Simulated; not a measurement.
# Magnetic state of ZnFe3C from several starts, part 2 of 2

Aim: find out whether ZnFe3C carries moments, and which collinear order costs least.

Plane-wave spin-polarised DFT; first run at PBEsol; each input names its own settings.

So far, largest site moment (μB): step 2 (run 1 (ferro +++)) 1.34; step 3 (start moments [0.0, 2.8, 2.8, -2.8, 0.0] μB, initial order …) 1.34.

**4. Run 3 (antiferro q=(0,1/2,1/2) +−+−+−)**

Level of this step: PBEsol; plane-wave spin-polarised DFT, collinear, default PAW files, self-consistent single point.

Wavevectors q are in fractions of the reciprocal vectors of the first cell as typed.

The cell is doubled to 10 atoms to hold this order.

input.yaml reads:

```yaml
crystal:
  lattice:
    - [3.77289, 0.0, 0.0]
    - [0.0, 7.54578, 0.0]
    - [0.0, 3.77289, 3.77289]
  atoms:
    - { symbol: Zn, position: [0.0, 0.0, 0.0] }
    - { symbol: Zn, position: [0.0, 0.5, 0.0] }
    - { symbol: Fe, position: [0.5, 0.75, 0.5], spin: 2.8 }
    - { symbol: Fe, position: [0.5, 0.25, 0.5], spin: -2.8 }
    - { symbol: Fe, position: [0.0, 0.0, 0.5], spin: 2.8 }
    - { symbol: Fe, position: [0.0, 0.5, 0.5], spin: -2.8 }
    - { symbol: Fe, position: [0.5, 0.25, 0.0], spin: 2.8 }
    - { symbol: Fe, position: [0.5, 0.75, 0.0], spin: -2.8 }
    - { symbol: C, position: [0.5, 0.0, 0.5] }
    - { symbol: C, position: [0.5, 0.5, 0.5] }
magnetization:
  spin_polarized: true
kpoints:
  mp_grid: { grid: [10, 5, 10] }
hamiltonian:
  xc: pbesol
scf:
  occupations: { method: fermi_dirac, width: 0.1 }
  lower_state_search: "off"
checkpoint:
  write: ground.run
  compress: false
  write_wavefunctions: false
  write_every: 100000
```

Started as:

```bash
> dft run input.yaml --threads 4 --pin off --max-ram 8192MiB --backend cpu --events-out ev --progress --plain --runs-dir out
```

Numbers of over 12 decimals in the logs are rounded to 6 here.

The program printed:

```text
[...]
Crystal: 10 atoms, lattice volume = 107.412 Å³
Basis set: ecut = 420 eV, 2077 PW (Γ)
Bands: 87, of which v1, the nominal top of the filled ones, is band 64 counted from 1 (63 counted from 0)
Symmetry: 4 space group operations
[...]
k-points: 108 of 500 (time reversal used)
[...]
Starting moments: Σ|m| = 16.8 μB on 6 of 10 sites
[...]
Free energy (F): -33748.490536 eV
[...]
Internal energy: -33748.155678 eV  (E = F + TS)
E sigma→0 (E₀):  -33748.323107 eV
Entropy (-TS):   -0.334858 eV (-33.486 meV/atom)
Fermi energy:    16.071123 eV
[...]
[key lines of the parts left out:]
SCF converged after 25 iterations
Magnetization: 0.0000 μB (64.0000 up, 64.0000 down)
```

The job ended after 73 s (4 threads of Arm Neoverse V1, shared host; peak memory 1.3 GiB).

Site moment by atom:

| atom | site moment (μB) |
| --- | --- |
| Zn1 | 0.00 |
| Zn2 | 0.00 |
| Fe3 | 1.18 |
| Fe4 | -1.18 |
| Fe5 | 1.56 |
| Fe6 | -1.56 |
| Fe7 | 1.18 |
| Fe8 | -1.18 |
| C9 | -0.02 |
| C10 | 0.02 |

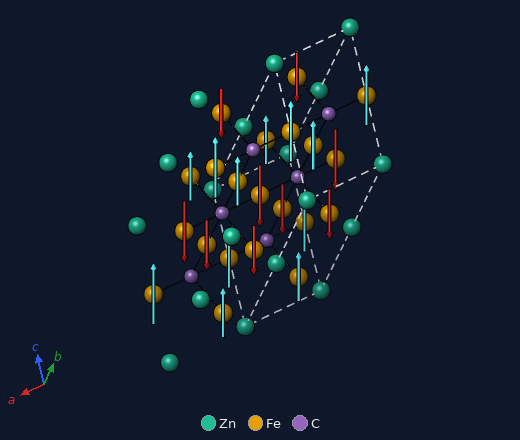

Site moment as arrows, the longest 1.56 μB. Up and down stand for the sign. Arrows give size and sign along the axis of quantisation, drawn up and down the page. The two directions have two colours. 2×1×1 cells are drawn. Some periodic images of atoms are drawn too.

The run ends antiferromagnetic, with moments up to 1.56 μB, 30.6 meV an atom above the first run in free energy.

**5. Order 4, typed as antiferro q=(0,0,1/2) +−−++−**

The density is converged from the given moments; the state reached depends on that start.

The cell is doubled to 10 atoms to hold this order.

This run holds the same structure in another cell (b 7.546 → 3.773 Å, c 5.336 → 7.546 Å, α 45.0 → 90.0°).

input.yaml, the sections that differ from step 4:

```yaml
crystal:
  lattice:
    - [3.77289, 0.0, 0.0]
    - [0.0, 3.77289, 0.0]
    - [0.0, 0.0, 7.54578]
  atoms:
    - { symbol: Zn, position: [0.0, 0.0, 0.0] }
    - { symbol: Zn, position: [0.0, 0.0, 0.5] }
    - { symbol: Fe, position: [0.5, 0.0, 0.25], spin: 2.8 }
    - { symbol: Fe, position: [0.5, 0.0, 0.75], spin: -2.8 }
    - { symbol: Fe, position: [0.0, 0.5, 0.25], spin: -2.8 }
    - { symbol: Fe, position: [0.0, 0.5, 0.75], spin: 2.8 }
    - { symbol: Fe, position: [0.5, 0.5, 0.0], spin: 2.8 }
    - { symbol: Fe, position: [0.5, 0.5, 0.5], spin: -2.8 }
    - { symbol: C, position: [0.5, 0.5, 0.25] }
    - { symbol: C, position: [0.5, 0.5, 0.75] }
kpoints:
  mp_grid: { grid: [10, 10, 5] }
# magnetization, hamiltonian, scf, checkpoint: as in step 4
```

The program printed:

```text
[...]
Crystal: 10 atoms, lattice volume = 107.412 Å³
Basis set: ecut = 420 eV, 2065 PW (Γ)
Bands: 87, of which v1, the nominal top of the filled ones, is band 64 counted from 1 (63 counted from 0)
Symmetry: 8 space group operations
[...]
k-points: 63 of 500 (time reversal used)
[...]
Starting moments: Σ|m| = 16.8 μB on 6 of 10 sites
[...]
Free energy (F): -33748.371620 eV
[...]
Internal energy: -33748.029213 eV  (E = F + TS)
E sigma→0 (E₀):  -33748.200417 eV
Entropy (-TS):   -0.342408 eV (-34.241 meV/atom)
Fermi energy:    16.067803 eV
[...]
[key lines of the parts left out:]
SCF converged after 25 iterations
Magnetization: 0.0000 μB (64.0000 up, 64.0000 down)
```

Run time: 40 s. Hardware: 4 threads; peak memory 0.96 GiB.

The run ends antiferromagnetic, with moments up to 1.29 μB, 42.5 meV an atom above the first run in free energy.

**6. Ranking**

Lowest of the starts tried; no proof of the ground state; «order kept» is no where a typed moment turned over or fell under 0.15 μB. Ranking, by row:

| typed order | final state | order kept | energy over the lowest (meV an atom) | energy (meV a magnetic atom) | largest moment (μB) | net moment (μB a cell) | atoms |
| --- | --- | --- | --- | --- | --- | --- | --- |
| ferro +++ | ferromagnetic | yes | 0 | 0 | 1.342 | 4.118 | 5 |
| ferri ++- | ferromagnetic | no | 0 | 0 | 1.342 | 4.118 | 5 |
| antiferro q=(0,1/2,1/2) +-+-+- | antiferromagnetic | yes | 30.64 | 51.07 | 1.56 | 0 | 10 |
| antiferro q=(0,0,1/2) +--++- | antiferromagnetic | yes | 42.53 | 70.89 | 1.293 | 0 | 10 |

**7. Check by the couplings**

Couplings from a run on the lowest state (constrained moments), the nearest shells, then any above a tenth of the largest J:

| pair | distance (Å) | mean J (meV) | range within the shell (meV) |
| --- | --- | --- | --- |
| Fe–Fe | 2.67 | 8.10 | 0 |
| Fe–Fe | 3.77 | -1.10 | 5.7 |
| Fe–Fe | 4.62 | 0.260 | 0 |
| Fe–Fe | 5.34 | -0.858 | 3.3 |
| Fe–Fe | 5.97 | -0.186 | 0 |
| Fe–Fe | 6.53 | -0.234 | 0 |
| Fe–Fe | 7.06 | 0.225 | 0 |
| Fe–Fe | 7.55 | 0.0235 | 0.19 |

With E = −Σ J e·e over ordered pairs, summed pair by pair out to 8.00 Å, the orders cost (meV a magnetic atom):

| typed order | self-consistent | from the couplings |
| --- | --- | --- |
| ferro +++ | 0.0 | 0.0 |
| antiferro q=(0,1/2,1/2) +-+-+- | 51.1 | 53.2 |
| antiferro q=(0,0,1/2) +--++- | 70.9 | 71.6 |

**8. Summary of results**

```
lowest state found                : ferromagnetic (typed ferro +++)
largest site moment in that state : 1.34 μB
net moment a cell in that state   : 4.12 μB
next state                        : antiferromagnetic, 51.1 meV a magnetic atom higher
```

In words: Of the runs that finished, the ferromagnetic state from the start «ferro +++» lies lowest, with moments up to 1.34 μB, 51 meV a magnetic atom below the next, an antiferromagnetic state. 1 of 4 starts lost or turned typed moments, so their energies belong to the state reached, not the one typed. The couplings rank the orders as the self-consistent runs do; the largest miss is 2.17 meV, on an order at 51.1 meV.

To bear in mind: Only free energies at a smearing of 0.1 eV are compared; with states at the Fermi level the differences shift at zero width. Only 3 distinct collinear end states were compared; further patterns, canted and longer-period orders are not in the ranking. The cell is a computed entry of a database, at its computed volume; whether it is the phase that this substance takes at low temperature was not checked, so the results belong to this structure alone. The program's own search for lower states was off in the run that this rests on.

[Logs and program files are shortened in this print: banners, set-up blocks, solver, clock and traceback lines can be left out without a mark of their own.]

[Logs are printed without paths, hosts, clocks, repeated set-up lines and the standing remarks that a program may print on its own settings, such as how far it seeks lower states.]

[Hosts, paths, dates, database ids (printed as entryN), source tags and the programs' standing remarks are cut or masked in the printed files.]

[Where a cell is said to come from a database of computed structures, the database is the Materials Project.]
